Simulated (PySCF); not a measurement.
# F3Si(SH): NMR shifts at several levels of theory

How much do the NMR shifts of F3Si(SH) (`F[Si](F)(F)S`) depend on the level of theory, and what does each level cost?

Programs: PySCF 2.14.0, with density-fitted response routines of our own. Each step states its level of theory. These are calculated values for one molecule in the gas phase, unless marked as measured. Atoms count from 0, in the outputs and in this text.

**The experiment to reproduce.**

U. Herzog, Habilitationsschrift, TU Bergakademie Freiberg, 2002/2003 reports, for a solution: ²⁹Si shift of Si1 against TMS -64.75 ppm.

The results are compared with them further down.

**1. The molecule as given**

6 atoms, charge 0, multiplicity 1; geometry from: GFN2-xTB.

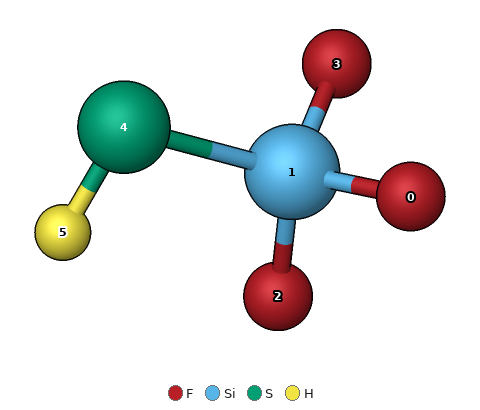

The starting geometry (fluorine red, silicon blue, sulfur teal, hydrogen yellow), atoms numbered.

**2. Relaxing the molecule at PBE0-D3(BJ)/def2-SVP**

What the job is given:

```
{"job": {"xc": "PBE0", "basis": "def2-SVP", "d3": "d3bj", "grid": 1, "kind": "geom"}, "charge": 0, "multiplicity": 1}
F     -1.295760     0.125830     1.338590
Si    -0.460960    -0.049600     0.008060
F     -0.463610     1.375530    -0.680270
F     -1.355000    -0.978170    -0.903920
S      1.483800    -0.790100     0.294810
H      2.097780     0.320480    -0.100410
```

The log of the run:

```text
step   0  E = -987.03409352  max force = 0.016485
step   1  E = -987.03642882  max force = 0.002159
step   2  E = -987.03648332  max force = 0.000593
step   3  E = -987.03650087  max force = 0.000530
step   4  E = -987.03652088  max force = 0.000750
step   5  E = -987.03656316  max force = 0.001981
step   6  E = -987.03648475  max force = 0.003349
step   7  E = -987.03666036  max force = 0.001982
step   8  E = -987.03677389  max force = 0.001137
step   9  E = -987.03685055  max force = 0.000398
step  10  E = -987.03687329  max force = 0.000533
step  11  E = -987.03693747  max force = 0.000707
step  12  E = -987.03701218  max force = 0.001183
step  13  E = -987.03705878  max force = 0.001224
step  14  E = -987.03718759  max force = 0.000600
step  15  E = -987.03722168  max force = 0.001294
step  16  E = -987.03728705  max force = 0.000331
step  17  E = -987.03730495  max force = 0.000267
step  18  E = -987.03732095  max force = 0.000243
step  19  E = -987.03735097  max force = 0.000533
step  20  E = -987.03736522  max force = 0.000516
step  21  E = -987.03739242  max force = 0.000226
step  22  E = -987.03739726  max force = 0.000181
optimisation converged
```

Run time: 48 s. Hardware: 1 thread, shared host.

Relaxation path: (the energy doesn't fall at every step)

```
step  energy from step 0 (eV)  largest force component (eV/Å)
   0                   0.0000                          0.8477
   1                  -0.0635                          0.1110
   2                  -0.0650                          0.0305
   3                  -0.0655                          0.0273
   4                  -0.0661                          0.0386
   5                  -0.0672                          0.1019
   6                  -0.0651                          0.1722
   7                  -0.0698                          0.1019
   8                  -0.0729                          0.0585
   9                  -0.0750                          0.0205
  10                  -0.0756                          0.0274
  11                  -0.0774                          0.0364
  12                  -0.0794                          0.0608
  13                  -0.0807                          0.0629
  14                  -0.0842                          0.0309
  15                  -0.0851                          0.0665
  16                  -0.0869                          0.0170
  17                  -0.0874                          0.0137
  18                  -0.0878                          0.0125
  19                  -0.0886                          0.0274
  20                  -0.0890                          0.0265
  21                  -0.0898                          0.0116
  22                  -0.0899                          0.0093
```

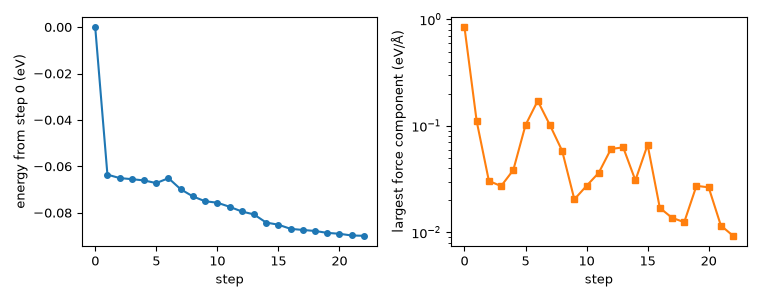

Energy and largest force along the relaxation.

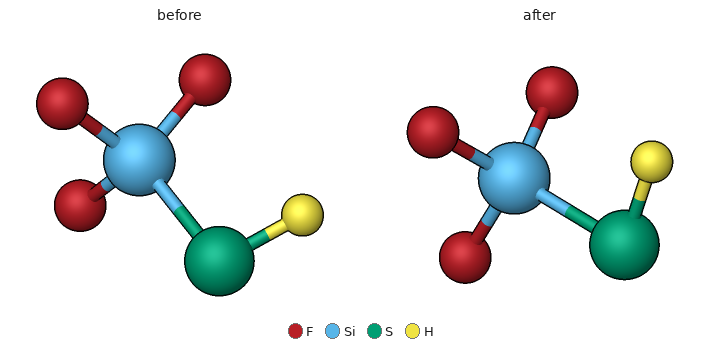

The geometry before (left) and after (right).

Distances of close pairs at the start and the end, largest changes first:

```
  bond  before (Å)  after (Å)  change (Å)
 S4–H5       1.329      1.353      +0.024
F0–Si1       1.580      1.599      +0.019
Si1–F3       1.579      1.596      +0.017
Si1–F2       1.583      1.599      +0.017
Si1–S4       2.101      2.094      -0.006
```

The final coordinates are the input of the step that follows.

```
                         at the end point                value
rotational constants (GHz, main isotopes)  3.950, 2.349, 2.302
                        dipole moment (D)                 1.76
```

**3. NMR shieldings: HF/pcSseg-2**

What the job is given:

```
{"job": {"kind": "nmr", "xc": "HF", "basis": "pcSseg-2", "pop": false}, "charge": 0, "multiplicity": 1}
F     -1.204973    -0.147534     1.237761
Si    -0.414995    -0.167479    -0.152605
F     -0.877928     1.148929    -0.934019
F     -0.890105    -1.447849    -0.978334
S      1.663473    -0.286894     0.073845
H      1.730778     0.904797     0.710212
```

Level: GIAO HF/pcSseg-2 NMR shielding, non-relativistic, gas phase.

The log of the run:

```text
final grid: 63856 points
cycle   1  E = -985.6522621481  dE =  3.303e-01  |g| = 7.868e-01  |ddm| = 2.008e+00
cycle   2  E = -985.7376583638  dE = -8.540e-02  |g| = 4.792e-01  |ddm| = 5.949e-01
cycle   3  E = -985.7695511788  dE = -3.189e-02  |g| = 4.993e-02  |ddm| = 2.062e-01
cycle   4  E = -985.7704272458  dE = -8.761e-04  |g| = 1.480e-02  |ddm| = 5.727e-02
cycle   5  E = -985.7705210084  dE = -9.376e-05  |g| = 3.958e-03  |ddm| = 1.879e-02
cycle   6  E = -985.7705312671  dE = -1.026e-05  |g| = 1.082e-03  |ddm| = 7.170e-03
cycle   7  E = -985.7705320088  dE = -7.417e-07  |g| = 3.055e-04  |ddm| = 1.954e-03
cycle   8  E = -985.7705320596  dE = -5.087e-08  |g| = 6.237e-05  |ddm| = 5.815e-04
cycle   9  E = -985.7705320614  dE = -1.811e-09  |g| = 2.555e-05  |ddm| = 1.013e-04
cycle  10  E = -985.7705320616  dE = -2.019e-10  |g| = 7.729e-06  |ddm| = 2.716e-05
converged SCF energy = -985.7705320616

GIAO shielding tensors (ppm)
atom      isotropic    diamagn.    paramagn.     s11        s22        s33       span
  0 F      340.396     467.767    -127.371    297.931    303.993    419.263    121.332
  1 Si     450.058     871.025    -420.967    407.993    437.170    505.012     97.019
  2 F      340.324     467.796    -127.472    297.981    303.581    419.411    121.430
  3 F      347.356     466.623    -119.267    305.626    311.899    424.543    118.917
  4 S      757.529    1055.571    -298.042    630.054    733.220    909.312    279.258
  5 H       30.624      30.167       0.456     22.915     26.792     42.164     19.249
```

It took 8.1 s on 1 thread, shared host.

Shifts follow as δ = σ(reference) − σ, with reference shieldings (ppm) from runs at the same level and on the same kind of geometry: ¹H TMS 31.68, ²⁹Si TMS 383.0, ¹⁹F CFCl3 245.3, ³³S CS2 522. The references are single molecules in the gas phase, so shifts against H2O, NH3, PH3, H3PO4 or CFCl3 are not on the usual liquid scales and can be off by tens of ppm. Atoms listed in one row are averaged.

```
     atoms                        environment  σ (ppm)  δ (ppm)  measured
        H5  hydrogen on a sulfur bonded to Si    30.62     1.06         –
F0, F2, F3              fluorine bonded to Si    342.7    -97.4         –
       Si1           silicon bonded to 3 F, S    450.1    -67.1     -64.8
        S4             sulfur bonded to Si, H      758     -235         –
```

Measured values: solution; U. Herzog, Habilitationsschrift, TU Bergakademie Freiberg, 2002/2003, against TMS.

**4. Nuclear shieldings: LDA/pcSseg-2**

Same as in step 3 but for these lines:

```diff
@@ -1,2 +1,2 @@
-{"job": {"kind": "nmr", "xc": "HF", "basis": "pcSseg-2", "pop": false}, "charge": 0, "multiplicity": 1}
+{"job": {"kind": "nmr", "xc": "LDA", "basis": "pcSseg-2", "pop": false}, "charge": 0, "multiplicity": 1}
 F     -1.204973    -0.147534     1.237761
```

Method: GIAO LDA/pcSseg-2 NMR shielding, non-relativistic, gas phase.

The log of the run:

```text
coarse grid: 7128 points
cycle   1  E = -983.7226400564  dE =  5.181e-01  |g| = 9.083e-01  |ddm| = 2.145e+00
cycle   2  E = -983.3093790536  dE =  4.133e-01  |g| = 1.919e+00  |ddm| = 1.267e+00
cycle   3  E = -983.8439569303  dE = -5.346e-01  |g| = 1.094e-01  |ddm| = 8.582e-01
cycle   4  E = -983.8462329063  dE = -2.276e-03  |g| = 6.058e-02  |ddm| = 1.468e-01
cycle   5  E = -983.8469628345  dE = -7.299e-04  |g| = 1.171e-02  |ddm| = 5.604e-02
cycle   6  E = -983.8469873194  dE = -2.448e-05  |g| = 5.295e-03  |ddm| = 1.447e-02
cycle   7  E = -983.8469940725  dE = -6.753e-06  |g| = 9.561e-04  |ddm| = 5.008e-03
final grid: 63856 points
cycle   8  E = -983.8338553153  dE = -3.997e-05  |g| = 2.558e-03  |ddm| = 1.327e-02
cycle   9  E = -983.8338541743  dE =  1.141e-06  |g| = 3.405e-03  |ddm| = 2.826e-03
cycle  10  E = -983.8338558552  dE = -1.681e-06  |g| = 1.123e-03  |ddm| = 2.066e-03
cycle  11  E = -983.8338560205  dE = -1.653e-07  |g| = 2.031e-04  |ddm| = 4.595e-04
cycle  12  E = -983.8338560313  dE = -1.077e-08  |g| = 2.534e-05  |ddm| = 2.088e-04
cycle  13  E = -983.8338560314  dE = -1.237e-10  |g| = 6.767e-06  |ddm| = 2.254e-05
converged SCF energy = -983.8338560314

GIAO shielding tensors (ppm)
atom      isotropic    diamagn.    paramagn.     s11        s22        s33       span
  0 F      269.718     466.415    -196.697    213.062    221.489    374.603    161.540
  1 Si     355.284     875.832    -520.549    315.519    351.149    399.183     83.665
  2 F      269.290     466.469    -197.179    212.767    220.547    374.556    161.789
  3 F      282.307     464.937    -182.630    230.045    233.294    383.581    153.536
  4 S      703.807    1056.877    -353.070    603.793    672.896    834.733    230.940
  5 H       29.722      29.302       0.420     22.422     26.376     40.369     17.947
```

It took 15 s on 1 thread, shared host.

In short: δ F0 -135.5, Si1 -52.2, S4 -220, H5 1.05 ppm (means over like atoms).

**5. NMR shieldings: PBE/pcSseg-2**

Same as in step 4 but for these lines:

```diff
@@ -1,2 +1,2 @@
-{"job": {"kind": "nmr", "xc": "LDA", "basis": "pcSseg-2", "pop": false}, "charge": 0, "multiplicity": 1}
+{"job": {"kind": "nmr", "xc": "PBE", "basis": "pcSseg-2", "pop": false}, "charge": 0, "multiplicity": 1}
 F     -1.204973    -0.147534     1.237761
```

Level: GIAO PBE/pcSseg-2 NMR shielding, non-relativistic, gas phase.

The log of the run:

```text
coarse grid: 7128 points
cycle   1  E = -987.4896273275  dE =  5.387e-01  |g| = 9.563e-01  |ddm| = 2.136e+00
cycle   2  E = -987.0467302370  dE =  4.429e-01  |g| = 1.980e+00  |ddm| = 1.290e+00
cycle   3  E = -987.6248110375  dE = -5.781e-01  |g| = 1.028e-01  |ddm| = 8.853e-01
cycle   4  E = -987.6269173937  dE = -2.106e-03  |g| = 5.859e-02  |ddm| = 1.457e-01
cycle   5  E = -987.6276451300  dE = -7.277e-04  |g| = 1.148e-02  |ddm| = 5.488e-02
cycle   6  E = -987.6276695063  dE = -2.438e-05  |g| = 4.882e-03  |ddm| = 1.375e-02
cycle   7  E = -987.6276753271  dE = -5.821e-06  |g| = 8.804e-04  |ddm| = 4.748e-03
final grid: 63856 points
cycle   8  E = -987.6298900413  dE = -7.634e-05  |g| = 6.146e-03  |ddm| = 2.053e-02
cycle   9  E = -987.6298809943  dE =  9.047e-06  |g| = 8.309e-03  |ddm| = 1.267e-02
cycle  10  E = -987.6298967683  dE = -1.577e-05  |g| = 1.297e-03  |ddm| = 8.416e-03
cycle  11  E = -987.6298970962  dE = -3.279e-07  |g| = 3.756e-04  |ddm| = 9.216e-04
cycle  12  E = -987.6298971148  dE = -1.863e-08  |g| = 1.508e-04  |ddm| = 2.854e-04
cycle  13  E = -987.6298971190  dE = -4.115e-09  |g| = 2.771e-05  |ddm| = 1.027e-04
cycle  14  E = -987.6298971191  dE = -1.041e-10  |g| = 1.318e-05  |ddm| = 1.794e-05
converged SCF energy = -987.6298971191

GIAO shielding tensors (ppm)
atom      isotropic    diamagn.    paramagn.     s11        s22        s33       span
  0 F      279.772     467.341    -187.569    225.468    232.139    381.710    156.242
  1 Si     378.229     875.613    -497.384    341.053    375.564    418.068     77.015
  2 F      279.332     467.396    -188.064    225.104    231.267    381.624    156.520
  3 F      291.607     465.919    -174.312    240.897    244.150    389.775    148.878
  4 S      711.477    1056.961    -345.484    611.758    678.836    843.838    232.080
  5 H       30.419      30.004       0.415     23.094     27.178     40.986     17.891
```

Wall time 18 s (1 thread, shared host).

In short: δ F0 -140.6, Si1 -54.8, S4 -214, H5 0.76 ppm (means over like atoms).

**6. Nuclear shieldings: BLYP/pcSseg-2**

Same as in step 5 but for these lines:

```diff
@@ -1,2 +1,2 @@
-{"job": {"kind": "nmr", "xc": "PBE", "basis": "pcSseg-2", "pop": false}, "charge": 0, "multiplicity": 1}
+{"job": {"kind": "nmr", "xc": "BLYP", "basis": "pcSseg-2", "pop": false}, "charge": 0, "multiplicity": 1}
 F     -1.204973    -0.147534     1.237761
```

Level: GIAO BLYP/pcSseg-2 NMR shielding, non-relativistic, gas phase.

The log of the run:

```text
coarse grid: 7128 points
cycle   1  E = -988.0608120425  dE =  5.507e-01  |g| = 1.035e+00  |ddm| = 2.121e+00
cycle   2  E = -987.5111988603  dE =  5.496e-01  |g| = 2.195e+00  |ddm| = 1.406e+00
cycle   3  E = -988.2175599583  dE = -7.064e-01  |g| = 1.148e-01  |ddm| = 9.696e-01
cycle   4  E = -988.2200993303  dE = -2.539e-03  |g| = 6.881e-02  |ddm| = 1.668e-01
cycle   5  E = -988.2211064810  dE = -1.007e-03  |g| = 1.279e-02  |ddm| = 6.318e-02
cycle   6  E = -988.2211377122  dE = -3.123e-05  |g| = 5.205e-03  |ddm| = 1.489e-02
cycle   7  E = -988.2211443482  dE = -6.636e-06  |g| = 9.069e-04  |ddm| = 4.974e-03
final grid: 63856 points
cycle   8  E = -988.2148325864  dE = -5.001e-05  |g| = 4.234e-03  |ddm| = 1.564e-02
cycle   9  E = -988.2148269548  dE =  5.632e-06  |g| = 7.377e-03  |ddm| = 5.866e-03
cycle  10  E = -988.2148350629  dE = -8.108e-06  |g| = 7.341e-04  |ddm| = 3.645e-03
cycle  11  E = -988.2148351174  dE = -5.451e-08  |g| = 2.614e-04  |ddm| = 5.344e-04
cycle  12  E = -988.2148351329  dE = -1.549e-08  |g| = 5.698e-05  |ddm| = 2.755e-04
cycle  13  E = -988.2148351336  dE = -7.285e-10  |g| = 2.122e-05  |ddm| = 6.165e-05
converged SCF energy = -988.2148351336

GIAO shielding tensors (ppm)
atom      isotropic    diamagn.    paramagn.     s11        s22        s33       span
  0 F      282.668     468.122    -185.454    229.111    234.427    384.466    155.355
  1 Si     372.485     875.094    -502.609    332.609    369.447    415.398     82.788
  2 F      282.249     468.185    -185.935    228.727    233.630    384.392    155.665
  3 F      294.737     466.739    -172.002    244.105    247.740    392.367    148.262
  4 S      693.118    1057.108    -363.990    588.032    657.659    833.663    245.631
  5 H       30.800      30.329       0.471     23.537     27.726     41.137     17.600
```

Run time: 17 s. Hardware: 1 thread, shared host.

This run: δ F0 -143.4, Si1 -62.8, S4 -205, H5 0.58 ppm (means over like atoms).

**7. Nuclear shieldings: BP86/pcSseg-2**

Same as in step 6 but for these lines:

```diff
@@ -1,2 +1,2 @@
-{"job": {"kind": "nmr", "xc": "BLYP", "basis": "pcSseg-2", "pop": false}, "charge": 0, "multiplicity": 1}
+{"job": {"kind": "nmr", "xc": "BP86", "basis": "pcSseg-2", "pop": false}, "charge": 0, "multiplicity": 1}
 F     -1.204973    -0.147534     1.237761
```

Method: GIAO BP86/pcSseg-2 NMR shielding, non-relativistic, gas phase.

The log of the run:

```text
coarse grid: 7128 points
cycle   1  E = -988.1506503481  dE =  5.394e-01  |g| = 9.700e-01  |ddm| = 2.133e+00
cycle   2  E = -987.7020333393  dE =  4.486e-01  |g| = 2.002e+00  |ddm| = 1.310e+00
cycle   3  E = -988.2893521647  dE = -5.873e-01  |g| = 1.043e-01  |ddm| = 8.991e-01
cycle   4  E = -988.2915593928  dE = -2.207e-03  |g| = 5.805e-02  |ddm| = 1.459e-01
cycle   5  E = -988.2922560209  dE = -6.966e-04  |g| = 1.192e-02  |ddm| = 5.423e-02
cycle   6  E = -988.2922827734  dE = -2.675e-05  |g| = 4.919e-03  |ddm| = 1.373e-02
cycle   7  E = -988.2922884572  dE = -5.684e-06  |g| = 9.452e-04  |ddm| = 4.605e-03
final grid: 63856 points
cycle   8  E = -988.2918094601  dE = -5.837e-05  |g| = 6.999e-03  |ddm| = 1.489e-02
cycle   9  E = -988.2917935994  dE =  1.586e-05  |g| = 1.214e-02  |ddm| = 8.485e-03
cycle  10  E = -988.2918157468  dE = -2.215e-05  |g| = 1.111e-03  |ddm| = 5.889e-03
cycle  11  E = -988.2918158826  dE = -1.358e-07  |g| = 2.832e-04  |ddm| = 5.771e-04
cycle  12  E = -988.2918159015  dE = -1.893e-08  |g| = 9.111e-05  |ddm| = 3.338e-04
cycle  13  E = -988.2918159031  dE = -1.558e-09  |g| = 2.917e-05  |ddm| = 6.752e-05
cycle  14  E = -988.2918159032  dE = -1.407e-10  |g| = 7.286e-06  |ddm| = 1.775e-05
converged SCF energy = -988.2918159032

GIAO shielding tensors (ppm)
atom      isotropic    diamagn.    paramagn.     s11        s22        s33       span
  0 F      280.833     467.020    -186.187    226.867    233.494    382.139    155.272
  1 Si     377.910     875.619    -497.710    340.254    375.095    418.380     78.127
  2 F      280.438     467.074    -186.636    226.577    232.635    382.103    155.527
  3 F      292.775     465.595    -172.820    242.508    245.508    390.309    147.802
  4 S      706.275    1057.083    -350.808    605.369    673.673    839.785    234.416
  5 H       30.509      29.988       0.521     23.204     27.315     41.008     17.805
```

Run time: 18 s. Hardware: 1 thread, shared host.

Key values: δ F0 -140.7, Si1 -55.9, S4 -212, H5 0.73 ppm (means over like atoms).

**8. NMR shieldings: OPBE/pcSseg-2**

Same as in step 7 but for these lines:

```diff
@@ -1,2 +1,2 @@
-{"job": {"kind": "nmr", "xc": "BP86", "basis": "pcSseg-2", "pop": false}, "charge": 0, "multiplicity": 1}
+{"job": {"kind": "nmr", "xc": "OPBE", "basis": "pcSseg-2", "pop": false}, "charge": 0, "multiplicity": 1}
 F     -1.204973    -0.147534     1.237761
```

With the program's defaults for keys left out, this is: GIAO OPBE/pcSseg-2 NMR shielding, non-relativistic, gas phase.

The log of the run:

```text
coarse grid: 7128 points
cycle   1  E = -987.8281804509  dE =  5.292e-01  |g| = 9.656e-01  |ddm| = 2.170e+00
cycle   2  E = -987.4422863709  dE =  3.859e-01  |g| = 1.869e+00  |ddm| = 1.230e+00
cycle   3  E = -987.9686187368  dE = -5.263e-01  |g| = 9.586e-02  |ddm| = 8.396e-01
cycle   4  E = -987.9706196944  dE = -2.001e-03  |g| = 4.980e-02  |ddm| = 1.339e-01
cycle   5  E = -987.9711580313  dE = -5.383e-04  |g| = 1.114e-02  |ddm| = 4.734e-02
cycle   6  E = -987.9711821251  dE = -2.409e-05  |g| = 4.599e-03  |ddm| = 1.358e-02
cycle   7  E = -987.9711871895  dE = -5.064e-06  |g| = 1.111e-03  |ddm| = 4.839e-03
final grid: 63856 points
cycle   8  E = -987.9820566885  dE = -1.444e-04  |g| = 3.414e-02  |ddm| = 4.346e-02
cycle   9  E = -987.9816685215  dE =  3.882e-04  |g| = 5.951e-02  |ddm| = 4.461e-02
cycle  10  E = -987.9822324543  dE = -5.639e-04  |g| = 2.864e-03  |ddm| = 2.873e-02
cycle  11  E = -987.9822332248  dE = -7.705e-07  |g| = 9.619e-04  |ddm| = 2.059e-03
cycle  12  E = -987.9822334429  dE = -2.181e-07  |g| = 2.315e-04  |ddm| = 1.057e-03
cycle  13  E = -987.9822334537  dE = -1.084e-08  |g| = 6.919e-05  |ddm| = 1.961e-04
cycle  14  E = -987.9822334544  dE = -6.771e-10  |g| = 2.561e-05  |ddm| = 4.265e-05
converged SCF energy = -987.9822334544

GIAO shielding tensors (ppm)
atom      isotropic    diamagn.    paramagn.     s11        s22        s33       span
  0 F      291.283     467.673    -176.390    239.222    245.773    388.853    149.631
  1 Si     406.342     876.296    -469.954    373.311    403.848    441.869     68.558
  2 F      290.842     467.724    -176.882    238.919    244.895    388.714    149.795
  3 F      301.587     466.270    -164.684    253.838    255.169    395.753    141.914
  4 S      735.304    1057.519    -322.215    639.351    704.454    862.107    222.756
  5 H       30.362      30.076       0.286     22.936     26.997     41.153     18.217
```

It took 18 s on 1 thread, shared host.

Key values: δ F0 -139.4, Si1 -50.8, S4 -218, H5 0.84 ppm (means over like atoms).

**9. Nuclear shieldings: KT2/pcSseg-2**

Same as in step 8 but for these lines:

```diff
@@ -1,2 +1,2 @@
-{"job": {"kind": "nmr", "xc": "OPBE", "basis": "pcSseg-2", "pop": false}, "charge": 0, "multiplicity": 1}
+{"job": {"kind": "nmr", "xc": "KT2", "basis": "pcSseg-2", "pop": false}, "charge": 0, "multiplicity": 1}
 F     -1.204973    -0.147534     1.237761
```

Level: GIAO KT2/pcSseg-2 NMR shielding, non-relativistic, gas phase.

The log of the run:

```text
coarse grid: 7128 points
cycle   1  E = -997.4572760606  dE =  6.075e-01  |g| = 1.152e+00  |ddm| = 2.099e+00
cycle   2  E = -996.8019224935  dE =  6.554e-01  |g| = 2.356e+00  |ddm| = 1.545e+00
cycle   3  E = -997.6540215813  dE = -8.521e-01  |g| = 1.391e-01  |ddm| = 1.112e+00
cycle   4  E = -997.6578276978  dE = -3.806e-03  |g| = 6.810e-02  |ddm| = 1.889e-01
cycle   5  E = -997.6588842325  dE = -1.057e-03  |g| = 1.700e-02  |ddm| = 7.155e-02
cycle   6  E = -997.6589465849  dE = -6.235e-05  |g| = 5.102e-03  |ddm| = 1.945e-02
cycle   7  E = -997.6589526484  dE = -6.064e-06  |g| = 1.452e-03  |ddm| = 5.894e-03
final grid: 63856 points
cycle   8  E = -997.6802476001  dE = -2.799e-04  |g| = 3.225e-02  |ddm| = 3.559e-02
cycle   9  E = -997.6799509147  dE =  2.967e-04  |g| = 5.410e-02  |ddm| = 3.172e-02
cycle  10  E = -997.6803723315  dE = -4.214e-04  |g| = 5.199e-03  |ddm| = 2.287e-02
cycle  11  E = -997.6803757641  dE = -3.433e-06  |g| = 9.056e-04  |ddm| = 3.487e-03
cycle  12  E = -997.6803759764  dE = -2.122e-07  |g| = 2.325e-04  |ddm| = 1.044e-03
cycle  13  E = -997.6803759859  dE = -9.517e-09  |g| = 1.081e-04  |ddm| = 2.056e-04
cycle  14  E = -997.6803759878  dE = -1.911e-09  |g| = 3.259e-05  |ddm| = 6.301e-05
cycle  15  E = -997.6803759880  dE = -1.658e-10  |g| = 6.064e-06  |ddm| = 1.962e-05
converged SCF energy = -997.6803759880

GIAO shielding tensors (ppm)
atom      isotropic    diamagn.    paramagn.     s11        s22        s33       span
  0 F      278.374     468.033    -189.659    222.734    230.341    382.048    159.314
  1 Si     400.821     878.012    -477.190    364.839    398.247    439.378     74.539
  2 F      277.968     468.086    -190.119    222.466    229.434    382.004    159.538
  3 F      290.898     466.545    -175.648    239.496    242.667    390.530    151.034
  4 S      726.528    1058.804    -332.277    632.294    696.319    850.970    218.676
  5 H       30.363      29.975       0.388     23.023     27.052     41.013     17.990
```

Run time: 19 s. Hardware: 1 thread, shared host.

Key values: δ F0 -146.1, Si1 -49.8, S4 -201, H5 0.81 ppm (means over like atoms).

[end of part 1 of 2]
